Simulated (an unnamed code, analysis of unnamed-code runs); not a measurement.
# The vacancy V_Br in LiBr (Fm-3m) at charge 0, part 2 of 2

How does the lattice of LiBr (Fm-3m) respond to V_Br at charge 0, and which states lie at the filling edge? The model is a cell of 90 host atoms with 1 Br taken out.

unnamed code; plane-wave PAW DFT, PBE; relaxation and single points of a defect supercell.

So far: The starting structure; Relaxing the atoms, PBE.

## 3. Single point

Level of this step: plane-wave PAW DFT, PBE; single point of a neutral defect supercell on the structure relaxed with PBE (unnamed code).

This run also reports how far each state near the gap is spread, and the spin density at the nuclei.

q0_M1.point/input.yaml

```yaml
crystal:
  checkpoint: "../q0_M1.relax_smeared.run"
  host: checkpoint
basis:
  ecutwfc: 420
  xc_grid: 2
hamiltonian:
  xc: pbe
kpoints:
  mp_grid: { grid: [1, 1, 1] }
magnetization:
  spin_polarized: true
  initial_magnetization: 1
  spin_locking: { lock_magnetization: hard }
scf:
  occupations: { method: fermi_dirac, width: 0.01 }
  max_iter: 60
output:
  forces: true
  eigenvalues: true
  charged_corrections:
    epsilon: 3.56
    static_epsilon: 12.63
    defect_position: [0.5, 0.5, 0.5]
  eigenstates: { localisation: true }
  populations: true
  efg: {}
  band_densities: [{ bands: [v1, v1] }, { bands: [c1, c1] }]
  write_density: true
  write_potential: true
  volumetric_format: npy
checkpoint:
  read: "../q0_M1.relax_smeared.run"
  write: "../q0_M1.point.run"
  compress: false
  write_wavefunctions: false
  write_every: 100000
```

Run with:

```bash
dft run input.yaml --threads 4 --pin off --max-ram 7536MiB --backend cpu --events-out ev --progress --plain --runs-dir out
```

Numbers of over 12 decimals in the logs are rounded to 6 here.

The log of the run:

```text
[...]
crystal.checkpoint: the structure is that of <dir>, a `relax` run, at its step 4: its result, under pbe at a charge of 0 e; 89 atoms read, 0 with a starting moment; crystal.structure_sha256 for this input is
[...]
Crystal: 89 atoms, lattice volume = 1880.800 Å³
Basis set: ecut = 420 eV, 36763 PW (Γ), exchange–correlation on 160×160×270 points (8 copies of the dense FFT grid, shifted against one another)
Bands: 311, of which v1, the nominal top of the filled ones, is band 222 counted from 1 (221 counted from 0)
Symmetry: 1 space group operations
[...]
k-points: 1
[...]
Starting moments: Σ|m| = 1 μB on 89 of 89 sites; this step starts from the density that it was given
[...]
SCF iter   1: F=—  HF=-131804.627815 eV  |F-HF|=—  |Δ(HF+E_count)|=         —  Δρ=8.87e-7 (↑8.15e-7 ↓8.87e-7)  dr2=4.71e-8  dr2_m=3.87e-10  M=1.000 μB ∫|m|=1.036 μB  β_m=0.30  ethr=3.37e-11  ⟨swp⟩=4.0  Hψ=1479  notcnv=0
[...]
SCF iter   2: F=-131804.627815 eV  HF=-131804.627815 eV  |F-HF|=2.52e-8  |Δ(HF+E_count)|=   1.76e-8  Δρ=6.65e-7 (↑6.14e-7 ↓6.65e-7)  dr2=2.67e-8  dr2_m=2.24e-10  M=1.000 μB ∫|m|=1.036 μB  ethr=1.06e-11  ⟨swp⟩=6.5  Hψ=2578  notcnv=0
SCF 1 converged in 2 iterations: F = -131804.627815 eV  dr2 = 2.67e-8
[...]
SCF converged after 2 iterations
Magnetization: 1.0000 μB (222.0000 up, 221.0000 down)
Absolute magnetization: 1.0369 μB (∫|ρ↑−ρ↓|, with the PAW one-centre terms)
[...]
Per-site moments (μB) at R_I (Å): [(6.40281370639446e-5, 1.135750), (2.4748656196210448e-5, 1.135442), (2.717478503599046e-5, 1.134501), [... 86 left out ...]
Free energy (F): -131804.627815 eV
[...]
Internal energy: -131804.627815 eV  (E = F + TS)
E sigma→0 (E₀):  -131804.627815 eV
Fermi energy:    5.794586 (↑ 6.142282, ↓ 4.053043) eV
[...]
--- Forces (eV/Å), atoms counted from 1 ---
  atom   1  Li    -0.00006749     0.00023725     0.00041121
  atom   2  Br    -0.00038044    -0.00058255     0.00010182
  [... 35 atoms left out ...]
  atom  38  Br     0.00006867     0.00167778    -0.00186947
  [... 5 atoms left out ...]
  atom  44  Br    -0.00043948    -0.00081079    -0.00003479
  [... 1 atom left out ...]
  atom  46  Li    -0.00016657    -0.00072435     0.00432838
  atom  47  Br     0.00166449     0.00177900    -0.00031776
  [... 6 atoms left out ...]
  atom  54  Li    -0.00037413     0.00246655    -0.00009513
  [... 1 atom left out ...]
  atom  56  Li    -0.00294403    -0.00092052     0.00033440
  [... 16 atoms left out ...]
  atom  73  Br    -0.00034985    -0.00051782     0.00047584
  atom  74  Li     0.00338059     0.00065869    -0.00012032
  [... 1 atom left out ...]
  atom  76  Li     0.00004853    -0.00364253     0.00098028
  [... 7 atoms left out ...]
  atom  84  Li    -0.00035829     0.00019973    -0.00270255
  [... 5 atoms left out ...]
  max |Σ_I F_I| component: 2.56e-5 eV/Å
--- PAW observables at the nuclei: V_zz in 10²¹ V/m², potentials from the cell's mean, atoms counted from 1 ---
  [... 74 lines on atoms farther from the defect left out ...]
  atom  38  Br V_zz =    +2.185420   η = 0.1867   by run symmetry: allowed
            electrostatic potential = -4905.206387 V   contact ρ = 293235.982862 e/Å³   contact ρ_s (e/Å³): all electrons +0.474270, valence +0.464239
  [... 10 lines on atoms farther from the defect left out ...]
  atom  44  Br V_zz =    +2.241770   η = 0.2003   by run symmetry: allowed
[...]
atom  46  Li V_zz =    +0.020424   η = 0.3596   by run symmetry: allowed
[...]
atom  47  Br V_zz =    +2.243203   η = 0.1950   by run symmetry: allowed
[...]
atom  54  Li V_zz =    +0.020133   η = 0.3901   by run symmetry: allowed
[...]
atom  56  Li V_zz =    +0.020302   η = 0.3834   by run symmetry: allowed
[...]
atom  73  Br V_zz =    +2.182130   η = 0.1879   by run symmetry: allowed
[...]
atom  74  Li V_zz =    +0.020410   η = 0.3889   by run symmetry: allowed
[...]
atom  76  Li V_zz =    +0.020391   η = 0.3825   by run symmetry: allowed
[...]
atom  84  Li V_zz =    +0.020519   η = 0.3594   by run symmetry: allowed
[...]
--- Band table (eV) ---
[...]
--- Löwdin populations: 89 sites ---
  site symbol       q [e]    m [muB]
     0     Li      2.3781     0.0004
     1     Br      7.5610     0.0001
  [... 35 atoms left out ...]
    37     Br      7.5632     0.0122
  [... 5 atoms left out ...]
    43     Br      7.5629     0.0121
  [... 1 atom left out ...]
    45     Li      2.4277     0.0899
    46     Br      7.5630     0.0121
  [... 6 atoms left out ...]
    53     Li      2.4278     0.0902
  [... 1 atom left out ...]
    55     Li      2.4277     0.0901
  [... 16 atoms left out ...]
    72     Br      7.5632     0.0122
    73     Li      2.4275     0.0898
  [... 1 atom left out ...]
    75     Li      2.4274     0.0896
  [... 7 atoms left out ...]
    83     Li      2.4280     0.0904
  [... 5 atoms left out ...]
  spilling = 0.006730 (of n_electrons = 443.000000)
--- Band densities, each state counted as filled ---
  window                                       electrons  max residual (eV)  cut levels
  bands: [v1, v1]                    1.000000 + 1.000000             3.4e-4           0
  bands: [c1, c1]                    1.000000 + 1.000000             1.6e-4           0
```

Run time: 24 s. Hardware: 4 threads of Intel Xeon Platinum 8488C (Sapphire Rapids), shared host; peak memory 3.2 GiB.

States next to the filling edge at the first k-point, on the run's own zero (eigenstates.tsv). The participation number counts the atoms that a state is spread over, of 89; bands count from 0.

| spin | band | energy (eV) | occupation | participation | largest share on | share |
| --- | --- | --- | --- | --- | --- | --- |
| down | 215 | 1.767 | 1.00 | 37.1 | Br6 | 0.05 |
| down | 216 | 1.791 | 1.00 | 35.9 | Br28 | 0.04 |
| down | 217 | 1.791 | 1.00 | 35.9 | Br83 | 0.04 |
| down | 218 | 1.865 | 1.00 | 48.7 | Br83 | 0.03 |
| down | 219 | 1.873 | 1.00 | 46.3 | Br81 | 0.03 |
| down | 220 | 1.874 | 1.00 | 46.1 | Br2 | 0.03 |
| down | 221 | 6.224 | 0.00 | 16.4 | Li54 | 0.10 |
| down | 222 | 6.997 | 0.00 | 75.9 | Li54 | 0.03 |
| down | 223 | 7.596 | 0.00 | 78.2 | Li58 | 0.02 |
| down | 224 | 7.651 | 0.00 | 71.5 | Li41 | 0.02 |
| down | 225 | 7.656 | 0.00 | 83.0 | Li82 | 0.02 |
| up | 216 | 1.789 | 1.00 | 36.2 | Br28 | 0.04 |
| up | 217 | 1.789 | 1.00 | 36.2 | Br83 | 0.04 |
| up | 218 | 1.863 | 1.00 | 48.5 | Br83 | 0.03 |
| up | 219 | 1.872 | 1.00 | 45.8 | Br81 | 0.03 |
| up | 220 | 1.873 | 1.00 | 45.6 | Br2 | 0.03 |
| up | 221 | 5.365 | 1.00 | 10.9 | Li54 | 0.12 |
| up | 222 | 6.919 | 0.00 | 84.1 | Li9 | 0.02 |
| up | 223 | 7.544 | 0.00 | 47.6 | Li46 | 0.04 |
| up | 224 | 7.617 | 0.00 | 47.8 | Li11 | 0.03 |
| up | 225 | 7.650 | 0.00 | 82.8 | Li45 | 0.02 |
| up | 226 | 7.705 | 0.00 | 72.1 | Li7 | 0.03 |

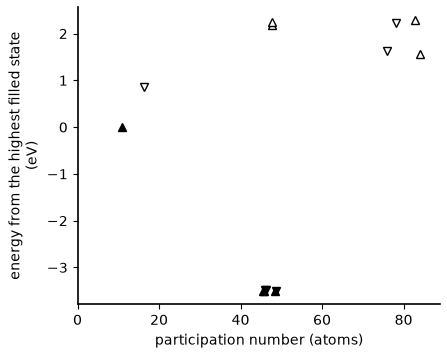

States next to the filling edge at the first k-point: energy against spread. Filled marks are occupied, open marks empty; triangles up and down are the spins.

Under PBE at the zone centre alone, the highest filled state is spin up, spread over 11 of 89 atoms, and the lowest empty one, 0.86 eV above it, is spin down, spread over 16 of 89 atoms.

Löwdin populations of the atoms near the centre, and their excess over far atoms of the same element, which can also hold differences between inequivalent host sites (the log counts sites from 0):

```csv
atom,distance from the centre (Å),electrons,excess
Li74,2.74,2.428,0.049
Li76,2.74,2.427,0.049
Li84,2.74,2.428,0.049
Li54,2.75,2.428,0.049
Li56,2.75,2.428,0.049
Li46,2.75,2.428,0.049
Br38,3.86,7.563,0.003
Br73,3.86,7.563,0.003
```

The atoms' spheres hold 0.23 of the 1 μB, none over 0.03 μB.

Contact couplings A = (2/3) μ0 ge μB gN μN ρs / (2S h), for each element's most abundant magnetic isotope:

```
atom  isotope  distance from the centre (Å)  contact spin density (e/Å³)  A (MHz)
Br55     79Br                          3.87                        0.769    128.1
Br16     79Br                          3.87                        0.769    128.1
Br36     79Br                          3.87                        0.769    128.1
Br75     79Br                          3.87                        0.769    128.1
Br26     79Br                          3.88                        0.750    124.8
Br65     79Br                          3.87                        0.747    124.5
Br47     79Br                          3.86                        0.496     82.7
Br44     79Br                          3.86                        0.496     82.6
Br53     79Br                          3.87                        0.476     79.2
Br73     79Br                          3.86                        0.475     79.1
```

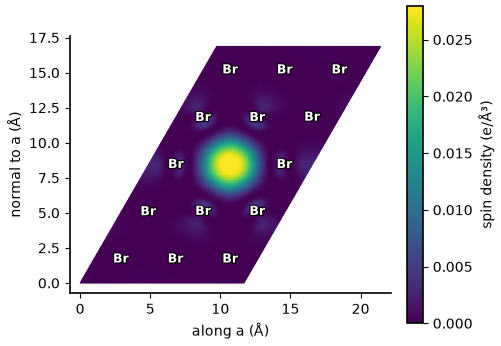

Spin density in the ac plane at fractional y = 0.500, through the centre, with atoms of Br within 0.45 Å of it.

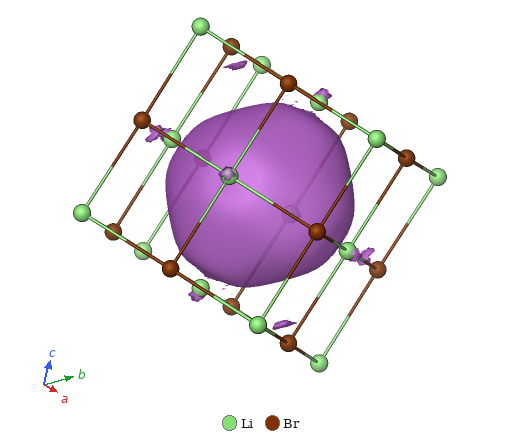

Surface of spin density = 0.0045 e/Å³, which holds about 70 % of the integral of its size. Atoms within 5.5 Å of the centre are drawn.

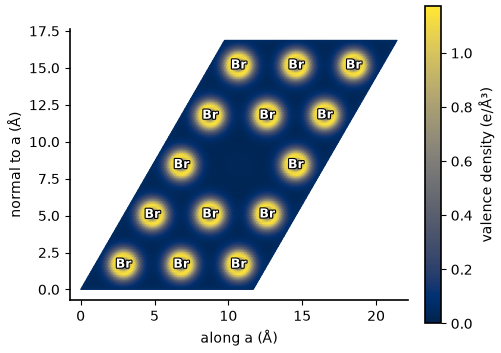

Valence density in the ac plane at fractional y = 0.500, through the centre, with atoms of Br within 0.45 Å of it. It is the smooth field of the valence electrons, not physical close to the nuclei.

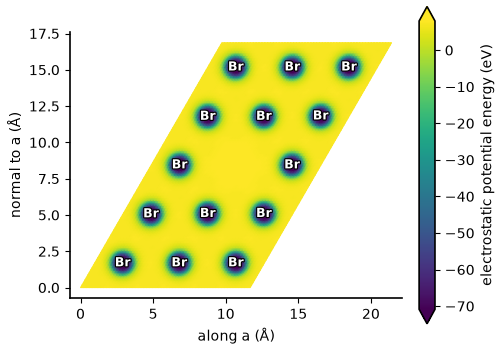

Electrostatic potential energy in the ac plane at fractional y = 0.500, through the centre, with atoms of Br within 0.45 Å of it. With pseudopotentials it is smooth inside the atoms' cores, unlike the true potential.

From the caveats of place-levels on the PBE run of this state at the zone centre alone, each cut to its opening words:

- charge 0 (1 μB): its only k-point is the zone centre, where a defect's energies can be off by tenths of an eV or more
- charge 0 (1 μB): flagged: stability check not made

## 4. Outcome

| Item | Value |
| --- | --- |
| charge | 0 |
| total moment | 1.00 μB, locked in the input |
| energy gained in the first finished relaxation of this state as set up | 0.19 eV, from the randomly displaced start |
| largest displacement from the ideal sites | 0.03 Å |
| atoms nearest to the centre | Li 2.74, Li 2.74, Li 2.74, Li 2.75, Li 2.75, Li 2.75 Å |
| highest filled state at the first k-point | spin up, spread over 11 of 89 atoms |
| lowest empty state at the first k-point | 0.86 eV above it, spin down, spread over 16 of 89 atoms |
| largest contact hyperfine coupling | 128 MHz (79Br, Br55) |

At charge 0 the cell relaxes by 0.19 eV from its start (a figure that depends in part on that start) in its first finished relaxation; after the last one (PBE) atoms stand up to 0.03 Å from the ideal sites; at the first k-point the highest filled state is spread over 11 of 89 atoms and the lowest empty one lies 0.86 eV above it. place-levels (PBE) holds charge 0 at 1 μB. The energy fell by 0.185 eV from the randomly displaced start; against the sites as typed, Br47 ends farthest off, by 0.03 Å, once the mean shift is taken out. What this leaves open: sampling at the zone centre alone can move energies of charged and open-shell states by tenths of an eV or more in cells of this size; PBE makes the gap too small and tends to spread out bound carriers.

[Logs are printed without paths, hosts, clocks, repeated set-up lines and the standing remarks that a program may print on its own settings, such as how far it seeks lower states.]

[Hosts, paths, dates, database ids (printed as entryN), source tags and the programs' standing remarks are cut or masked in the printed files.]

[A defect's name tells the site on which it was built; relaxed atoms can leave that site.]

[For some hosts the program warned that the k-mesh of the response run may be too coarse for force constants and the static dielectric constant; such warnings are not shown here.]
